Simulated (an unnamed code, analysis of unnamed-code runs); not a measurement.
# V_P under the (001) surface of SrCd2P2: energy against depth, part 2 of 3

How does the energy of V_P change with depth under the (001) face of SrCd2P2? Model: a cell of 40 host atoms with 1 P taken out, a symmetric slab with vacuum.

unnamed code; plane-wave PAW DFT, PBE and LDA; a slab with vacuum, neutral defects.

So far. Step 2 (The clean slab): On a dense mesh the slab's energy differs by 17 meV an atom, so the supercells take one more k-point along each vector. Step 3 (Does the supercell reconstruct?): Atoms end at most 0.03 Å from the small cell's positions, so the small cell's structure is at least a local minimum.

### 4. The defect, layer by layer

Level of this step: plane-wave PAW DFT, PBE, periodic cell with vacuum; relaxation of a neutral defect in a slab (unnamed code).

Each layer's defect is relaxed from random displacements. Layer 1 is shown in full.

Contents of layer1_M1.relax/input.yaml:

```yaml
crystal:
  lattice:
    - [8.719044, 0.0, 0.0]
    - [4.359522, 7.550914, 0.0]
    - [0.0, 0.0, 26.0]
  atoms:
    - { symbol: Sr, position: [-0.00065603, 0.00108034, 0.35917452] }
    - { symbol: Sr, position: [-0.00018523, 0.00056175, 0.64118247] }
    - { symbol: Cd, position: [0.16607952, 0.16769577, 0.26263988] }
    - { symbol: Cd, position: [0.33272205, 0.33443283, 0.4620272] }
    - { symbol: Cd, position: [0.16630849, 0.16753716, 0.53833305] }
    - { symbol: Cd, position: [0.33311723, 0.33404912, 0.73768854] }
    - { symbol: P, position: [0.33260208, 0.33449307, 0.28418805] }
    - { symbol: P, position: [0.16607661, 0.16770598, 0.43043578] }
    - { symbol: P, position: [0.33297062, 0.33419159, 0.56987898] }
    - { symbol: P, position: [0.16659958, 0.16723158, 0.7161846] }
    - { symbol: Sr, position: [-0.00076175, 0.50106878, 0.35915874] }
    - { symbol: Sr, position: [-0.00023934, 0.50074943, 0.6411906] }
    - { symbol: Cd, position: [0.16586554, 0.66780929, 0.26265474] }
    - { symbol: Cd, position: [0.33265427, 0.83440775, 0.46202377] }
    - { symbol: Cd, position: [0.16619478, 0.66762014, 0.53832492] }
    - { symbol: Cd, position: [0.33323713, 0.83387913, 0.7376764] }
    - { symbol: P, position: [0.33266729, 0.83439502, 0.28408429] }
    - { symbol: P, position: [0.16598798, 0.66770831, 0.43043743] }
    - { symbol: P, position: [0.33298296, 0.83412064, 0.56989237] }
    - { symbol: P, position: [0.16637276, 0.66738093, 0.71619089] }
    - { symbol: Sr, position: [0.49936377, 0.0009729, 0.35917994] }
    - { symbol: Sr, position: [0.4997141, 0.00070291, 0.64113285] }
    - { symbol: Cd, position: [0.66590543, 0.1679414, 0.26267134] }
    - { symbol: Cd, position: [0.83282932, 0.33406481, 0.46201233] }
    - { symbol: Cd, position: [0.66636299, 0.16727837, 0.5383413] }
    - { symbol: Cd, position: [0.83331085, 0.33386475, 0.73768059] }
    - { symbol: P, position: [0.83271084, 0.33447906, 0.28411323] }
    - { symbol: P, position: [0.66606937, 0.16750736, 0.43047105] }
    - { symbol: P, position: [0.83305577, 0.33393618, 0.56992306] }
    - { symbol: Sr, position: [0.49937423, 0.50107156, 0.35919093] }
    - { symbol: Sr, position: [0.49972891, 0.50066643, 0.6411657] }
    - { symbol: Cd, position: [0.66599082, 0.6677977, 0.26261676] }
    - { symbol: Cd, position: [0.83271458, 0.83410466, 0.46202176] }
    - { symbol: Cd, position: [0.66634335, 0.66718324, 0.53834424] }
    - { symbol: Cd, position: [0.83294708, 0.83409797, 0.73768253] }
    - { symbol: P, position: [0.83254735, 0.83456732, 0.28412587] }
    - { symbol: P, position: [0.66603573, 0.66752802, 0.43048519] }
    - { symbol: P, position: [0.83295437, 0.83399183, 0.56990211] }
    - { symbol: P, position: [0.66652188, 0.66722175, 0.71616846] }
basis:
  ecutwfc: 420
  xc_grid: 2
hamiltonian:
  xc: pbe
kpoints:
  mp_grid: { grid: [3, 3, 1] }
magnetization:
  spin_polarized: true
  initial_magnetization: 1
  spin_locking: { lock_magnetization: hard }
scf:
  occupations: { method: fermi_dirac, width: 0.01 }
  max_iter: 100
output:
  forces: true
relax:
  f_tol: 0.03
  max_steps: 90
  random_displacement: { amplitude: 0.05, seed: 9757 }
```

Started as:

```
$ dft run input.yaml --threads 4 --pin off --max-ram 18841MiB --backend cpu --events-out ev --progress --plain --runs-dir out
```

Numbers of over 12 decimals in the logs are rounded to 6 here.

What it wrote:

```text
[...]
Crystal: 39 atoms, lattice volume = 1711.756 Å³
Basis set: ecut = 420 eV, 33549 PW (Γ), exchange–correlation on 120×120×360 points (8 copies of the dense FFT grid, shifted against one another)
Bands: 286, of which v1, the nominal top of the filled ones, is band 238 counted from 1 (237 counted from 0)
Symmetry: 1 space group operations
k-points: 5 of 9 (time reversal used)
[...]
Starting moments: Σ|m| = 1 μB on 39 of 39 sites
[...]
SCF iter   1: F=—  HF=-171793.307594 eV  |F-HF|=—  |Δ(HF+E_count)|=         —  Δρ=1.61e-2 (↑1.61e-2 ↓1.56e-2)  dr2=5.67e1  dr2_m=1.44e-2  M=1.000 μB ∫|m|=1.000 μB  β_m=0.30  ethr=3.10e-3  ⟨swp⟩=10.6  Hψ=15218  notcnv=0  defer=234
[...]
spin=Collinear: Resta preconditioning applied to the charge; magnetization (m = ρ↑ − ρ↓) channel mixes plain (no charge-response kernel on spin).
SCF iter   2: F=—  HF=-171782.315504 eV  |F-HF|=—  |Δ(HF+E_count)|=    1.10e1  Δρ=8.86e-3 (↑8.86e-3 ↓8.75e-3)  dr2=1.53e1  dr2_m=1.08e-2  M=1.000 μB ∫|m|=1.003 μB  β_m=0.46  ethr=3.10e-3  ⟨swp⟩=3.0  Hψ=4409  notcnv=0  defer=402
[...]
SCF iter  11: F=-171778.770453 eV  HF=-171778.770453 eV  |F-HF|=2.34e-8  |Δ(HF+E_count)|=   4.37e-6  Δρ=3.54e-6 (↑3.17e-6 ↓3.54e-6)  dr2=1.00e-6  dr2_m=2.90e-8  M=1.000 μB ∫|m|=1.019 μB  ethr=1.39e-9  ⟨swp⟩=4.0  Hψ=6320  notcnv=0
SCF 1 converged in 11 iterations: F = -171778.770453 eV  dr2 = 1.00e-6
[...]
relax step   1: F+E_penalty+E_count = -171778.77045295 eV  Δ(F+E_penalty+E_count) = +0.000e0 eV  max|allowed force component| = 4.219e-1 eV/Å  Δτ_max = 0.0000 Å  (11 SCF iters, dr2 threshold 2.25e-5 eV, accepted)
[...]
relax step   2: F+E_penalty+E_count = -171779.01061258 eV  Δ(F+E_penalty+E_count) = -2.402e-1 eV  max|allowed force component| = 3.342e-1 eV/Å  Δτ_max = 0.1808 Å  (7 SCF iters, dr2 threshold 1.11e-5 eV, accepted)
[...]
relax step   4: F+E_penalty+E_count = -171779.08618784 eV  Δ(F+E_penalty+E_count) = -6.542e-2 eV  max|allowed force component| = 4.248e-2 eV/Å  Δτ_max = 0.1703 Å  (6 SCF iters, dr2 threshold 5.33e-5 eV, accepted)
[...]
relax step   6: F+E_penalty+E_count = -171779.08844797 eV  Δ(F+E_penalty+E_count) = -2.257e-3 eV  max|allowed force component| = 1.414e-2 eV/Å  Δτ_max = 0.0169 Å  (8 SCF iters, accepted)
SCF converged after 8 iterations
Stability checked in part: among states of this total moment the steps that led to this state did not find it unstable. No probe was made; neither looks for a lower state of another moment (fixed_total_moment; see scf.lower_state_search)
Magnetization: 1.0000 μB (238.0000 up, 237.0000 down)
Absolute magnetization: 1.0266 μB (∫|ρ↑−ρ↓|, with the PAW one-centre terms)
[...]
Per-site moments (μB) at R_I (Å): [(0.00101251, 1.290886), (0.016089, 1.261138), (0.00174921, 1.063877), [... 36 left out ...]
Free energy (F): -171779.088448 eV
[...]
Internal energy: -171779.088405 eV  (E = F + TS)
E sigma→0 (E₀):  -171779.088427 eV
Entropy (-TS):   -0.000043 eV (-0.001 meV/atom)
Fermi energy:    3.905423 (↑ 4.183439, ↓ 3.483195) eV
[...]
--- Forces (eV/Å), atoms counted from 1 ---
  atom   1  Sr     0.00078154     0.00215846     0.00900655
  atom   2  Sr    -0.00473894     0.00497287     0.00797002
  atom   3  Cd     0.00024209     0.00160714    -0.00452041
  atom   4  Cd    -0.00051637    -0.00078550     0.00637778
  atom   5  Cd    -0.00096998    -0.00102974     0.00746032
  atom   6  Cd     0.00586015    -0.00444580    -0.00462459
  atom   7  P      0.00040021     0.00189142    -0.00711032
  atom   8  P     -0.00011883    -0.00070364    -0.01096150
  atom   9  P      0.00018929     0.00039922    -0.00661877
  atom  10  P      0.00323189     0.00106044    -0.00305483
  atom  11  Sr    -0.00004164    -0.00285751     0.01108244
  atom  12  Sr     0.00142142    -0.00129156     0.00920206
  atom  13  Cd     0.00143979    -0.00239641     0.00412115
  atom  14  Cd    -0.00005998     0.00058563     0.00381438
[...]
atom  35  Cd     0.00086085    -0.00377611    -0.00548356
  atom  36  P     -0.00022016    -0.00173377    -0.01270144
  atom  37  P     -0.00113177     0.00040839    -0.00724425
  atom  38  P     -0.00182083     0.00038898    -0.00604666
  atom  39  P     -0.00390674    -0.00351309    -0.00548557
  max |Σ_I F_I| component: 3.05e-5 eV/Å
--- Relaxed structure (6 steps of the walk, 6 accepted, 0 SCFs on fresh bases) ---
  F+E_penalty+E_count = -171779.08844797 eV   max|allowed force component| = 1.414e-2 eV/Å
  atoms:
    - { symbol: Sr, position: [0.000228, 0.001876, 0.359218] }
    - { symbol: Sr, position: [0.012001, -0.004136, 0.639866] }
    - { symbol: Cd, position: [0.167152, 0.168398, 0.262955] }
    - { symbol: Cd, position: [0.334785, 0.334706, 0.462178] }
    - { symbol: Cd, position: [0.165656, 0.171579, 0.538117] }
    - { symbol: Cd, position: [0.353609, 0.325009, 0.735226] }
    - { symbol: P, position: [0.333876, 0.335100, 0.284482] }
    - { symbol: P, position: [0.166843, 0.169122, 0.431013] }
    - { symbol: P, position: [0.334560, 0.334741, 0.571370] }
    - { symbol: P, position: [0.167015, 0.167529, 0.716502] }
    - { symbol: Sr, position: [0.000458, 0.501857, 0.359143] }
    - { symbol: Sr, position: [-9.28948778389227e-5, 0.502030, 0.643908] }
    - { symbol: Cd, position: [0.167069, 0.668551, 0.262805] }
    - { symbol: Cd, position: [0.333868, 0.835058, 0.461231] }
    - { symbol: Cd, position: [0.165570, 0.666844, 0.538116] }
    - { symbol: Cd, position: [0.334277, 0.834755, 0.737725] }
    - { symbol: P, position: [0.333817, 0.835115, 0.284720] }
    - { symbol: P, position: [0.166795, 0.668143, 0.430980] }
    - { symbol: P, position: [0.333912, 0.835034, 0.568544] }
    - { symbol: P, position: [0.167342, 0.668938, 0.716522] }
    - { symbol: Sr, position: [0.500644, 0.001862, 0.359209] }
    - { symbol: Sr, position: [0.494582, -0.003867, 0.639955] }
    - { symbol: Cd, position: [0.667190, 0.168348, 0.262765] }
    - { symbol: Cd, position: [0.833320, 0.334631, 0.462172] }
    - { symbol: Cd, position: [0.666981, 0.168518, 0.538803] }
    - { symbol: Cd, position: [0.821753, 0.323129, 0.735090] }
    - { symbol: P, position: [0.833747, 0.335103, 0.284504] }
    - { symbol: P, position: [0.667111, 0.168488, 0.430826] }
    - { symbol: P, position: [0.833441, 0.334585, 0.571296] }
    - { symbol: Sr, position: [0.500575, 0.501587, 0.359105] }
    - { symbol: Sr, position: [0.494767, 0.513186, 0.639944] }
    - { symbol: Cd, position: [0.667147, 0.668559, 0.262814] }
    - { symbol: Cd, position: [0.833288, 0.836103, 0.462170] }
    - { symbol: Cd, position: [0.670356, 0.666764, 0.538111] }
    - { symbol: Cd, position: [0.821892, 0.859107, 0.735103] }
    - { symbol: P, position: [0.833790, 0.835201, 0.284597] }
    - { symbol: P, position: [0.667832, 0.668088, 0.430961] }
    - { symbol: P, position: [0.833351, 0.835966, 0.571298] }
    - { symbol: P, position: [0.666851, 0.668695, 0.716623] }
```

Elapsed: 14 min, on 4 threads of Arm Neoverse V2, shared host; peak memory 8.9 GiB; 56 min of CPU time.

Step by step:

| step | energy less that of the first step (eV) | largest force component (eV/Å) |
| --- | --- | --- |
| 1 | 0.0000 | 0.4219 |
| 2 | -0.2402 | 0.3342 |
| 3 | -0.2503 | 0.2915 |
| 4 | -0.3157 | 0.0425 |
| 5 | -0.3157 | 0.0419 |
| 6 | -0.3180 | 0.0141 |

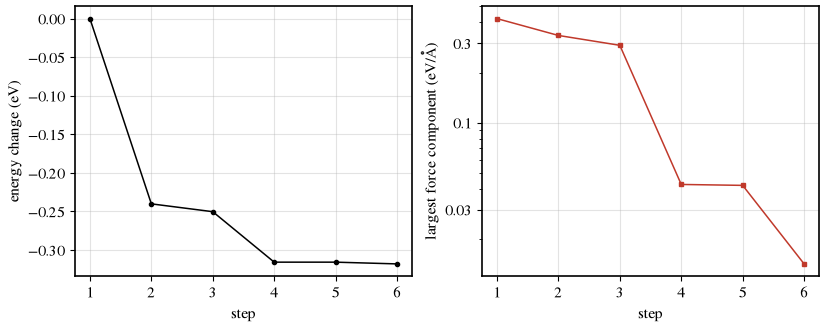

Energy and largest force along the relaxation.

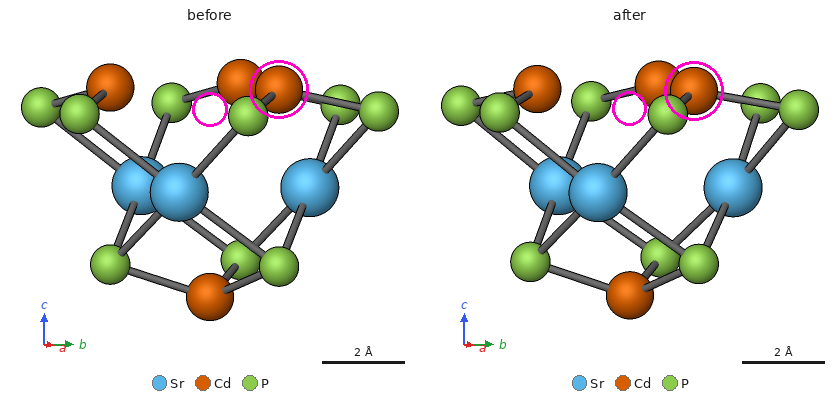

Before and after: the atoms that start within 5 Å of the centre. Cd26, which moves most, is ringed if it is among them. A ring with no atom in it marks the empty centre.

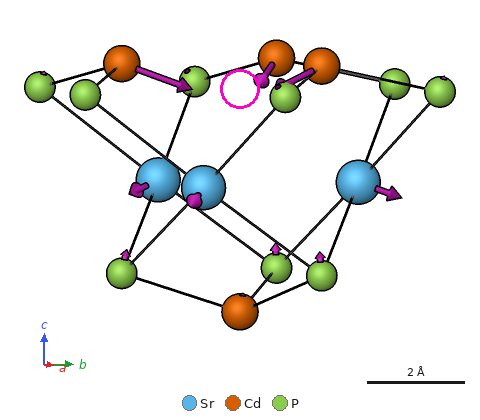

Displacements in the relaxation from the typed sites near the centre, exaggerated, the mean shift taken out; the longest in the cell stands for 0.19 Å. A ring marks the centre wherever it is empty.

The atoms that moved most (Å, from the sites as typed, ahead of the random displacement, the mean shift of all atoms taken out):

| atom | dx | dy | dz | length |
| --- | --- | --- | --- | --- |
| Cd26 | -0.159 | -0.088 | -0.067 | 0.194 |
| Cd35 | 0.001 | 0.182 | -0.067 | 0.193 |
| Cd6 | 0.128 | -0.075 | -0.064 | 0.162 |
| Sr31 | 0.000 | 0.087 | -0.031 | 0.093 |
| Sr2 | 0.074 | -0.043 | -0.034 | 0.092 |
| Sr22 | -0.076 | -0.042 | -0.030 | 0.092 |
| Sr12 | -0.005 | 0.002 | 0.071 | 0.071 |
| P9 | 0.005 | -0.003 | 0.039 | 0.040 |

Final coordinates:

```xyz
39
Lattice="8.7190 0.0000 0.0000 4.3595 7.5509 0.0000 0.0000 0.0000 26.0000" Properties=species:S:1:pos:R:3
Sr    0.0102    0.0142    9.3397
Sr    0.0866   -0.0312   16.6365
Cd    2.1915    1.2716    6.8368
Cd    4.3782    2.5273   12.0166
Cd    2.1924    1.2956   13.9910
Cd    4.5000    2.4541   19.1159
P     4.3720    2.5303    7.3965
P     2.1920    1.2770   11.2063
P     4.3764    2.5276   14.8556
P     2.1866    1.2650   18.6290
Sr    2.1918    3.7895    9.3377
Sr    2.1878    3.7908   16.7416
Cd    4.3712    5.0482    6.8329
Cd    6.5515    6.3055   11.9920
Cd    4.3507    5.0353   13.9910
Cd    6.5537    6.3032   19.1809
P     6.5513    6.3059    7.4027
P     4.3671    5.0451   11.2055
P     6.5517    6.3053   14.7821
P     4.3753    5.0511   18.6296
Sr    4.3733    0.0141    9.3394
Sr    4.2954   -0.0292   16.6388
Cd    6.5512    1.2712    6.8319
Cd    8.7246    2.5268   12.0165
Cd    6.5501    1.2725   14.0089
Cd    8.5736    2.4399   19.1123
P     8.7304    2.5303    7.3971
P     6.5511    1.2722   11.2015
P     8.7254    2.5264   14.8537
Sr    6.5512    3.7874    9.3367
Sr    6.5511    3.8750   16.6386
Cd    8.7315    5.0482    6.8332
Cd   10.9105    6.3133   12.0164
Cd    8.7516    5.0347   13.9909
Cd   10.9114    6.4870   19.1127
P    10.9109    6.3065    7.3995
P     8.7354    5.0447   11.2050
P    10.9104    6.3123   14.8537
P     8.7295    5.0493   18.6322
```

The atoms nearest to the centre after the run:

| atom | distance (Å) |
| --- | --- |
| Cd35 | 2.379 |
| Cd26 | 2.399 |
| Cd6 | 2.413 |
| Sr22 | 3.263 |
| Sr2 | 3.279 |
| Sr31 | 3.279 |
| P39 | 4.346 |
| P10 | 4.354 |
| P20 | 4.357 |

All relaxations:

| layer | depth (Å) | moment (μB) | outcome | structures computed | largest displacement from the input (Å) | time |
| --- | --- | --- | --- | --- | --- | --- |
| 1 | 0.56 | 1 | converged | 6 | 0.19 | 14 min |
| 2 | 4.36 | 1 | converged | 4 | 0.20 | 10 min |

The relaxation ends 8.2 meV an atom lower than the displaced start, with a largest force component of 0.014 eV/Å.

(Part 2 of 3 ends here.)

[Logs are printed without paths, hosts, clocks, repeated set-up lines and the standing remarks that a program may print on its own settings, such as how far it seeks lower states.]

[Hosts, paths, dates, database ids (printed as entryN), source tags and the programs' standing remarks are cut or masked in the printed files.]

[Maps of the electrostatic potential energy from the unnamed code leave out the sawtooth potential of an applied field or a dipole correction, so their vacuum need not be flat.]
